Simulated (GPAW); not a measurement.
## Cost against accuracy in the optics of AlN

How far do the settings move the optical read-outs of AlN? The cell comes from an older database entry, whose edges can differ from later determinations, mostly by under a per cent.

Main program and level: GPAW 26.7.0; DFT, LDA, plane-wave PAW (GPAW data sets), scalar-relativistic, RPA, optical limit.

The database entry behind the starting cell differs from later determinations by our own check (inner coordinate u about 0.002 short), so it need not match the best structure at ambient conditions.

## Step 1: Set-up

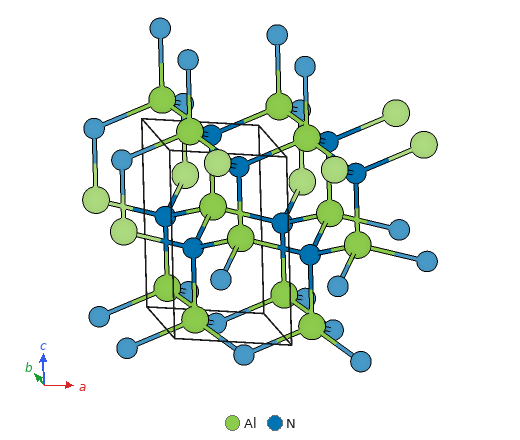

The cell as given, slightly off an axis (aluminium green, nitrogen blue). 2×2×1 cells are drawn. Some periodic images of atoms are drawn too.

## Step 2: Ground state

The self-consistent density comes first; it also tells whether there is a gap, which decides the occupations and the need for a Drude term.

This step: DFT, LDA, plane-wave PAW (GPAW data sets), scalar-relativistic, ground state (GPAW 26.7.0).

Contents of gs.py:

```python
from ase import Atoms
from ase.dft.bandgap import bandgap
from gpaw import GPAW, PW, FermiDirac

atoms = Atoms(['Al', 'Al', 'N', 'N'],
              cell=[[3.113000000011, 0.000000000000, 0.000000000000],
                    [-1.556500000006, 2.695937081990, 0.000000000000],
                    [0.000000000000, 0.000000000000, 4.981000000000]],
              scaled_positions=[[0.666666666667, 0.333333333333, 0.500000000000],
                                [0.333333333333, 0.666666666667, 0.000000000000],
                                [0.666666666667, 0.333333333333, 0.880000000000],
                                [0.333333333333, 0.666666666667, 0.380000000000]],
              pbc=[True, True, True])
atoms.calc = GPAW(mode=PW(500), xc='LDA', kpts={'size': (9, 9, 5), 'gamma': True},
                  occupations=FermiDirac(0.05), maxiter=150, txt='gs.txt')
print('energy (eV)', atoms.get_potential_energy())
print('Fermi level (eV)', atoms.calc.get_fermi_level())
print('valence electrons', atoms.calc.get_number_of_electrons())
print('gap (eV)', bandgap(atoms.calc, output=None)[0])
print('direct gap (eV)', bandgap(atoms.calc, direct=True, output=None)[0])
atoms.calc.write('gs.gpw')
```

Started as:

```bash
$ OMP_NUM_THREADS=1 python gs.py
```

Numbers of over 12 decimals in the logs are rounded to 6 here.

What it wrote:

```text
__  _  _
 | _ |_)|_||  |
 |__||  | ||/\| - 26.7.0

Versions:
  Python: 3.12.14
  ASE:    3.29.0
  Numpy:  2.5.5
  Scipy:  1.18.1
  Libxc:  7.0.0

Input parameters:
  mode=PW(ecut=500.0),
  kpts=MonkhorstPack(size=(9, 9, 5), gamma=True),
  maxiter=150,
  occupations=Occupations(name='fermi-dirac', width=0.05, fixmagmom=False),
  xc=XC(name='LDA')

Diagonalizing LCAO Hamiltonian
Converting LCAO to pw mode

           N

[...]
|          1 |        -7.040 |     2.000 |
|          2 |        -0.178 |     2.000 |
[...]
|         12 |        16.829 |     0.000 |
|         13 |        18.793 |     0.000 |

Gap: 4.179 eV
Transition (v -> c):
  (s=0, k=0, n=7, [0.00, 0.00, 0.00]) -> (s=0, k=0, n=8, [0.00, 0.00, 0.00])
No difference between direct/indirect transitions

--- standard output ---
energy (eV) -31.586398
Fermi level (eV) 6.782405
valence electrons 16.0
gap (eV) 4.179112
direct gap (eV) 4.179112
[key lines of the parts left out:]
Converged in 8 steps
Free energy:     -31.586398
dipole moment: (-0.000008, 0.000004, -6.825044)  # |e|*Ang
```

It took 15 s on 1 thread of Arm Neoverse V1, shared host; peak memory 0.16 GiB.

Read-outs, printed or worked out from the files:

```
energy                 : -31.59 eV
Fermi energy           : 6.782 eV
gap on the k-mesh      : 4.179 eV
direct gap on the mesh : 4.179 eV
electrons              : 16
```

There is a gap, 4.18 eV on this mesh (points off the mesh can give less), so no carriers' term is needed.

## Step 3: Bands for the response

At the fixed density, many empty bands are solved on the mesh of the response, since the spectrum sums over them.

This step: DFT, LDA, plane-wave PAW (GPAW data sets), scalar-relativistic, bands at fixed density (GPAW 26.7.0).

Contents of nscf.py:

```python
from ase.dft.bandgap import bandgap
from gpaw import GPAW, FermiDirac

calc = GPAW('gs.gpw').fixed_density(kpts={'size': (12, 12, 6), 'gamma': True}, nbands=36, convergence={'bands': 30},
                                    occupations=FermiDirac(0.001), txt='nscf.txt')
print('gap (eV)', bandgap(calc, output=None)[0])
print('direct gap (eV)', bandgap(calc, direct=True, output=None)[0])
print('top band over the Fermi level (eV)', min(calc.get_eigenvalues(kpt=k)[29] for k in range(len(calc.get_ibz_k_points()))) - calc.get_fermi_level())
calc.write('full.gpw', mode='all')
```

Started as:

```bash
$ OMP_NUM_THREADS=1 python nscf.py
```

What it wrote:

```text
Diagonalizing LCAO Hamiltonian
Converting LCAO to pw mode
convergence criteria:
- Maximum integral of absolute [eigenst]ate change: 4e-08 eV^2 / valence electron
maximum number of iterations: 150

SCF iterations
|iter     |      energy | eigst |  dens |
|iter:   1||             | +3.05 |       |
|iter:   2||             | +1.46 |       |
|iter:   3||             | +0.11 |       |
[...]
|iter:   9||             | -6.35 |       |
|iter:  10||             | -7.05 |       |
|iter:  11||             | -7.60c|       |
SCF steps: 11
  __  _  _
 | _ |_)|_||  |
 |__||  | ||/\| - 26.7.0

Versions:
  Python: 3.12.14
  ASE:    3.29.0
  Numpy:  2.5.5
  Scipy:  1.18.1
  Libxc:  7.0.0

Input parameters:
  mode=PW(ecut=500.0),
  convergence={'bands': 30},
  gpts=array([18, 18, 27]),
  kpts=MonkhorstPack(size=(12, 12, 6), gamma=True),
  maxiter=150,
  nbands=36,
  occupations=Occupations(name='fermi-dirac', width=0.001, fixmagmom=False),
  parallel={},
  xc=XC(name='LDA')

--- standard output ---
gap (eV) 4.179112
direct gap (eV) 4.179112
top band over the Fermi level (eV) 27.403787
```

Wall time 87 s (1 thread); peak memory 0.24 GiB.

## Step 4: Dielectric function, RPA

Transitions between filled and empty bands, summed over the zone, give the optical response, so mesh, band count and broadening shape it.

The induced potential is part of this response.

This step: DFT, LDA, plane-wave PAW (GPAW data sets), scalar-relativistic, RPA, optical limit (GPAW 26.7.0).

Contents of df.py:

```python
from gpaw.response.df import DielectricFunction

df = DielectricFunction('full.gpw', frequencies={'type': 'nonlinear', 'domega0': 0.03, 'omega2': 8},
                        ecut=80,
                        eta=0.15,
                        nbands=30,
                        txt='df.txt')
for direction in ['x', 'z']:
    df.get_dielectric_function(xc='RPA', direction=direction, filename=f'df_{direction}.csv')
```

Started as:

```bash
$ OMP_NUM_THREADS=1 python df.py
```

What it wrote:

```text
Using integrator: PointIntegrator
NonLinearFrequencyDescriptor(from 0.000 to 47.253 eV, 458 points)
Nonperiodic BCs:  [False False False]
Using integrator: PointIntegrator
NonLinearFrequencyDescriptor(from 0.000 to 47.253 eV, 458 points)
Nonperiodic BCs:  [False False False]

Calculating chi0 body with:
    Ground state adapter containing:
    Number of spins: 1
    Number of kpoints: 864
    Number of irreducible kpoints: 100
    Number of completely occupied states: 8
    Number of partially occupied states: 8

    Linear response parametrization:
    q_c: [0.0, 0.0, 0.0]
[...]
Calculating chi0 optical extensions with:
    Ground state adapter containing:
    Number of spins: 1
    Number of kpoints: 864
    Number of irreducible kpoints: 100
    Number of completely occupied states: 8
    Number of partially occupied states: 8

    Linear response parametrization:
    Number of frequency points: 458
    Planewave cutoff: 80.0
    Number of bands: 30
    Number of planewaves: 67
    Broadening (eta): 0.15
Integrating chi0 head and wings.

Symmetries of q_c:
    Direct symmetries (Uq -> q): 6
    Indirect symmetries (TUq -> q): 6
In total 12 allowed symmetries.

100 groups of equivalent kpoints. 88.425926% reduction.

Integral kind: spectral function wings
```

Elapsed: 13 s, on 1 thread; peak memory 0.31 GiB.

Read-outs, printed or worked out from the files:

| Quantity | Value |
| --- | --- |
| electronic dielectric constant ε∞, mean over x, y and z (by symmetry where fewer were run) | 4.373 |
| main peak of Im epsilon, first axis | 7.823 eV |

The Im ε has structure finer than the step of the table below, so its rows give means over 0.5 eV, whole bins alone (the curve runs from 0 to 15.0 eV). Peaks (eV: height): E ∥ x 7.85: 8.38, 8.45: 7.03, 12.42: 4.63; E ∥ z 6.87: 8.75, 9.35: 5.94, 12.10: 4.92.

Values under the direct gap are tails of Lorentzian lines. The Im ε by photon energy; means over each step:

```tsv
photon energy (eV)	E ∥ x	E ∥ z
0.5	0.00701	0.00801
1.0	0.0144	0.0165
1.5	0.0228	0.0262
2.0	0.0328	0.0380
2.5	0.0456	0.0534
3.0	0.0635	0.0759
3.5	0.0928	0.117
4.0	0.173	0.273
4.5	0.442	0.707
5.0	0.987	0.843
5.5	1.30	1.75
6.0	2.58	3.97
6.5	4.38	7.01
7.0	6.00	8.38
7.5	7.27	6.90
8.0	7.20	4.86
8.5	6.39	3.65
9.0	4.71	3.90
9.5	4.13	5.44
10.0	3.91	4.87
10.5	4.05	4.21
11.0	3.79	3.20
11.5	3.90	4.20
12.0	4.10	4.78
12.5	4.36	4.13
13.0	4.11	4.06
13.5	3.48	3.06
14.0	3.09	2.64
14.5	3.01	2.51
```

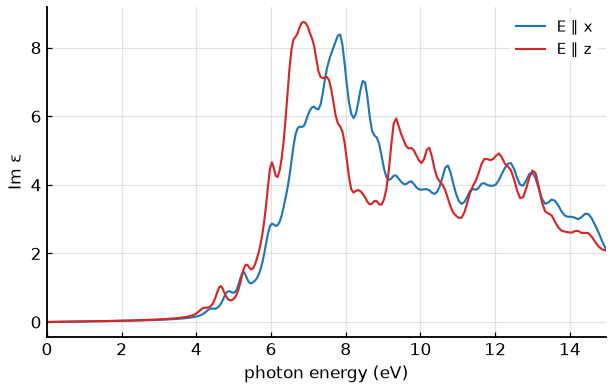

Im ε, plotted against photon energy.

## Step 5: Local-field cutoff, 130 eV

The size of the dielectric matrix is changed.

Contents of df.py:

```python
from gpaw.response.df import DielectricFunction

df = DielectricFunction('full.gpw', frequencies={'type': 'nonlinear', 'domega0': 0.03, 'omega2': 8},
                        ecut=130,
                        eta=0.15,
                        nbands=30,
                        txt='df.txt')
for direction in ['z']:
    df.get_dielectric_function(xc='RPA', direction=direction, filename=f'df_{direction}.csv')
```

Started as:

```bash
$ OMP_NUM_THREADS=1 python df.py
```

What it wrote:

```text
Using integrator: PointIntegrator
NonLinearFrequencyDescriptor(from 0.000 to 47.253 eV, 458 points)
Nonperiodic BCs:  [False False False]
Using integrator: PointIntegrator
NonLinearFrequencyDescriptor(from 0.000 to 47.253 eV, 458 points)
Nonperiodic BCs:  [False False False]

Calculating chi0 body with:
    Ground state adapter containing:
    Number of spins: 1
    Number of kpoints: 864
    Number of irreducible kpoints: 100
    Number of completely occupied states: 8
    Number of partially occupied states: 8

    Linear response parametrization:
    q_c: [0.0, 0.0, 0.0]
[...]
Calculating chi0 optical extensions with:
    Ground state adapter containing:
    Number of spins: 1
    Number of kpoints: 864
    Number of irreducible kpoints: 100
    Number of completely occupied states: 8
    Number of partially occupied states: 8

    Linear response parametrization:
    Number of frequency points: 458
    Planewave cutoff: 130.0
    Number of bands: 30
    Number of planewaves: 135
    Broadening (eta): 0.15
Integrating chi0 head and wings.

Symmetries of q_c:
    Direct symmetries (Uq -> q): 6
    Indirect symmetries (TUq -> q): 6
In total 12 allowed symmetries.

100 groups of equivalent kpoints. 88.425926% reduction.

Integral kind: spectral function wings
```

Wall time 15 s (1 thread); peak memory 0.6 GiB.

This step gave:

| Item | Value |
| --- | --- |
| main peak of Im epsilon, E along z | 6.905 eV |
| electronic dielectric constant ε∞ along z | 4.443 |

The Im ε has structure finer than the step of the table below, so its rows give means over 1 eV, whole bins alone (the curve runs from 0 to 15.0 eV). Peaks (eV: height): base run 6.9: 8.75, 9.3: 5.94, 12.1: 4.92; local-field cutoff, 130 eV 6.9: 8.55, 9.3: 5.91, 12.1: 4.87.

The runs together. The Im ε by photon energy; means over each step:

```tsv
photon energy (eV)	base run	local-field cutoff, 130 eV
1	0.0167	0.0162
2	0.0384	0.0372
3	0.0779	0.0751
4	0.292	0.277
5	1.05	0.978
6	3.92	3.65
7	8.03	7.88
8	5.03	5.05
9	4.25	4.22
10	4.86	4.96
11	3.54	3.57
12	4.64	4.61
13	3.79	3.81
14	2.69	2.70
```

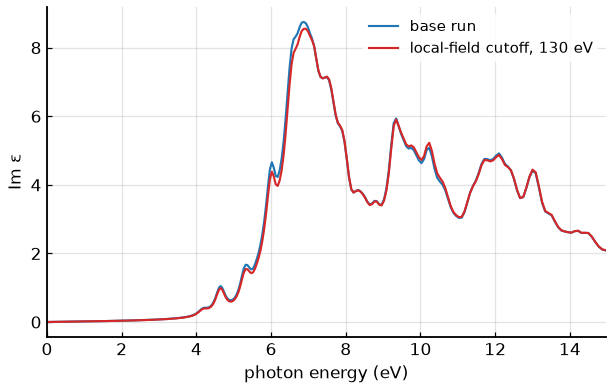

Im ε against photon energy.

ε∞ along z goes from 4.49 to 4.44 and the main peak along z goes from 6.87 to 6.90 eV, at about the same cost with the bands' step included (this step alone took 15 s, against 13 s). The two runs hold different numbers of directions, so their times don't compare closely.

## Step 6: Tetrahedron sum

Tetrahedron integration interpolates energies linearly between mesh points.

Contents of df.py:

```python
from gpaw.response.df import DielectricFunction

df = DielectricFunction('full.gpw', frequencies={'type': 'nonlinear', 'domega0': 0.03, 'omega2': 8},
                        ecut=80,
                        eta=0.15,
                        nbands=30,
                        integrationmode='tetrahedron integration',
                        txt='df.txt')
for direction in ['x']:
    df.get_dielectric_function(xc='RPA', direction=direction, filename=f'df_{direction}.csv')
```

Started as:

```bash
$ OMP_NUM_THREADS=1 python df.py
```

What it wrote:

```text
Using integrator: TetrahedronIntegrator
NonLinearFrequencyDescriptor(from 0.000 to 47.253 eV, 458 points)
Nonperiodic BCs:  [False False False]
Using integrator: TetrahedronIntegrator
NonLinearFrequencyDescriptor(from 0.000 to 47.253 eV, 458 points)
Nonperiodic BCs:  [False False False]

Calculating chi0 body with:
    Ground state adapter containing:
    Number of spins: 1
    Number of kpoints: 864
    Number of irreducible kpoints: 100
    Number of completely occupied states: 8
    Number of partially occupied states: 8

    Linear response parametrization:
[...]
100 groups of equivalent kpoints. 88.425926% reduction.

Calculating chi0 optical extensions with:
    Ground state adapter containing:
    Number of spins: 1
    Number of kpoints: 864
    Number of irreducible kpoints: 100
    Number of completely occupied states: 8
    Number of partially occupied states: 8

    Linear response parametrization:
    Number of frequency points: 458
    Planewave cutoff: 80.0
    Number of bands: 30
    Number of planewaves: 67
    Broadening (eta): 0.15
Integrating chi0 head and wings.

Symmetries of q_c:
    Direct symmetries (Uq -> q): 6
    Indirect symmetries (TUq -> q): 6
In total 12 allowed symmetries.

100 groups of equivalent kpoints. 88.425926% reduction.
```

The job ended after 14 s (1 thread; peak memory 0.31 GiB).

Read-outs, printed or worked out from the files:

* electronic dielectric constant ε∞ along x: 3.931
* main peak of Im epsilon, first axis: 7.547 eV

The tetrahedron sum gives smoother curves; where it departs from the point sum, at least one of the two isn't converged on this mesh.

The Im ε has structure finer than the step of the table below, so its rows give means over 1 eV, whole bins alone (the curve runs from 0 to 15.0 eV). Peaks (eV: height): base run 7.8: 8.38, 8.5: 7.03, 12.4: 4.63; tetrahedron sum 7.6: 5.57, 11.8: 4.27.

The runs together. Im ε against photon energy; means over each step:

```tsv
photon energy (eV)	base run	tetrahedron sum
1	0.0146	0.0117
2	0.0331	0.0262
3	0.0648	0.0486
4	0.204	0.0966
5	0.937	0.435
6	2.52	2.16
7	5.97	5.02
8	7.21	5.42
9	4.95	4.99
10	3.92	3.92
11	3.93	3.47
12	4.19	4.14
13	3.97	3.75
14	3.18	3.33
```

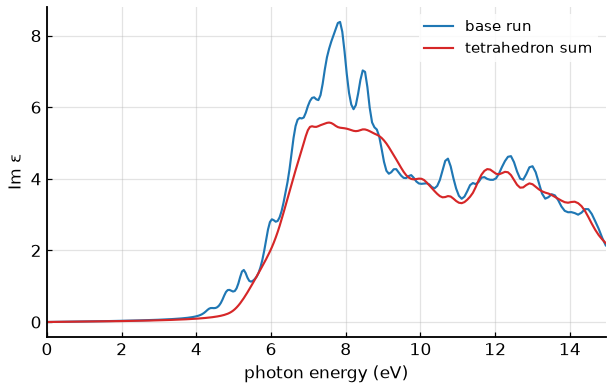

Im ε, plotted against photon energy.

ε∞ along x goes from 4.31 to 3.93 and the main peak goes from 7.82 to 7.55 eV, at about the same cost with the bands' step included (this step alone took 14 s, against 13 s). The two runs hold different numbers of directions, so their times don't compare closely.

## Step 7: Broadening, 0.5 eV

Only the lines' width or shape changes, not the transitions.

df.py: that of step 6 with these lines changed.

```diff
@@ -4,5 +4,4 @@
                         ecut=80,
-                        eta=0.15,
+                        eta=0.5,
                         nbands=30,
-                        integrationmode='tetrahedron integration',
                         txt='df.txt')
```

Started as:

```bash
$ OMP_NUM_THREADS=1 python df.py
```

What it wrote:

```text
Using integrator: PointIntegrator
NonLinearFrequencyDescriptor(from 0.000 to 47.253 eV, 458 points)
Nonperiodic BCs:  [False False False]
Using integrator: PointIntegrator
NonLinearFrequencyDescriptor(from 0.000 to 47.253 eV, 458 points)
Nonperiodic BCs:  [False False False]

Calculating chi0 body with:
    Ground state adapter containing:
    Number of spins: 1
    Number of kpoints: 864
    Number of irreducible kpoints: 100
    Number of completely occupied states: 8
    Number of partially occupied states: 8

    Linear response parametrization:
    q_c: [0.0, 0.0, 0.0]
[...]
Calculating chi0 optical extensions with:
    Ground state adapter containing:
    Number of spins: 1
    Number of kpoints: 864
    Number of irreducible kpoints: 100
    Number of completely occupied states: 8
    Number of partially occupied states: 8

    Linear response parametrization:
    Number of frequency points: 458
    Planewave cutoff: 80.0
    Number of bands: 30
    Number of planewaves: 67
    Broadening (eta): 0.5
Integrating chi0 head and wings.

Symmetries of q_c:
    Direct symmetries (Uq -> q): 6
    Indirect symmetries (TUq -> q): 6
In total 12 allowed symmetries.

100 groups of equivalent kpoints. 88.425926% reduction.

Integral kind: spectral function wings
```

Run time: 12 s. Hardware: 1 thread; peak memory 0.31 GiB.

Numbers from this step:

* electronic dielectric constant ε∞ along x: 4.304
* main peak of Im epsilon, first axis: 7.772 eV

The runs together. Im ε against photon energy; read off at these points:

```tsv
photon energy (eV)	base run	broadening, 0.5 eV
0.00	0	0
0.50	0.00700	0.0231
1.00	0.0144	0.0476
1.50	0.0227	0.0750
2.00	0.0327	0.108
2.50	0.0454	0.149
3.00	0.0631	0.206
3.50	0.0916	0.292
4.00	0.159	0.449
4.50	0.390	0.742
5.00	0.857	1.19
5.50	1.15	1.74
6.00	2.84	2.71
6.50	4.32	4.01
7.00	6.07	5.22
7.50	7.41	6.07
7.79	8.35	6.29
7.85	8.37	6.27
8.00	7.21	6.13
8.50	7.00	5.58
9.00	4.61	4.72
9.50	4.07	4.18
10.00	3.86	3.94
10.50	3.92	3.90
10.74	4.55	3.89
11.00	3.60	3.79
11.50	3.87	3.79
12.00	4.00	3.90
12.42	4.63	3.95
12.50	4.47	3.94
13.00	4.35	3.73
13.50	3.56	3.35
14.00	3.07	3.01
14.50	3.14	2.72
```

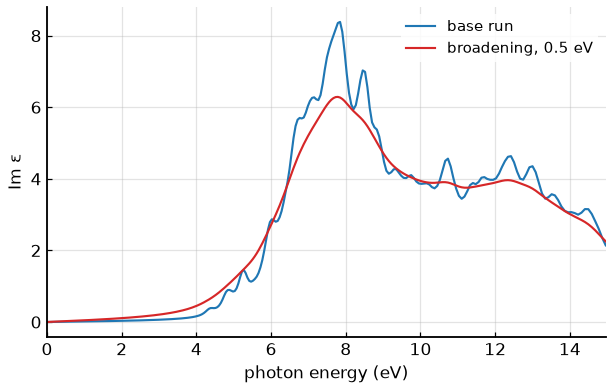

Im ε, plotted against photon energy.

ε∞ along x goes from 4.31 to 4.30 and the main peak goes from 7.82 to 7.77 eV, at about the same cost with the bands' step included (this step alone took 12 s, against 13 s). The two runs hold different numbers of directions, so their times don't compare closely.

## Step 8: Runs side by side

Missteps, static runs and runs along another axis are left out of this table.

Times include the step that made the bands; memory is that of the last step alone.

Times are for 1 thread of Arm Neoverse V1, shared host. The series side by side:

```tsv
no.	run	electronic dielectric constant ε∞ along x	main peak of Im epsilon, first axis (eV)	time	memory (GiB)
1	dielectric function, RPA	4.314	7.823	100 s	0.31
2	tetrahedron sum	3.931	7.547	1.7 min	0.31
3	broadening, 0.5 eV	4.304	7.772	99 s	0.31
```

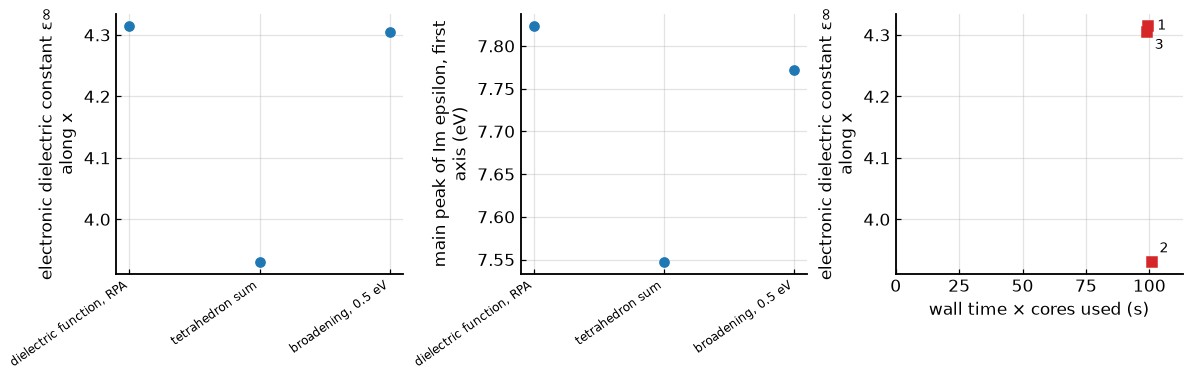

The series as plots; the last panel sets the first result against cost, with the runs numbered as in the table.

## Step 9: What came out

```yaml
electronic_dielectric_constant_eps_infinity_mean_over_x_y_and_z_by_symmetry_where_fewer_were_run_rpa: 4.37
main_peak_of_im_epsilon_first_axis: 7.82 eV
```

What this shows: ε∞ moves most in “tetrahedron sum, E ∥ x” (-9 %) and “local-field cutoff, 130 eV, E ∥ z” (-1 %). It changes by under 1 % in “broadening, 0.5 eV, E ∥ x”. On the mesh the gap is 4.18 eV and the least direct gap 4.18 eV. Across the runs of step 8 the electronic dielectric constant ε∞ along x runs from 3.93 (tetrahedron sum) to 4.31 (dielectric function, RPA). Excitons and phonon-assisted transitions are missing; LDA gaps are as a rule too small, which pulls the onset down and ε∞ up. The sum runs over mesh points, so small or evenly spaced maxima can still be ripples of the mesh.

[Machine, clock and banner lines and Python warnings are left out of the logs.]

[Logs are printed without paths, hosts, clocks, repeated set-up lines and the standing remarks that a program may print on its own settings, such as how far it seeks lower states.]

[Hosts, paths, dates, database ids (printed as entryN), source tags and the programs' standing remarks are cut or masked in the printed files.]
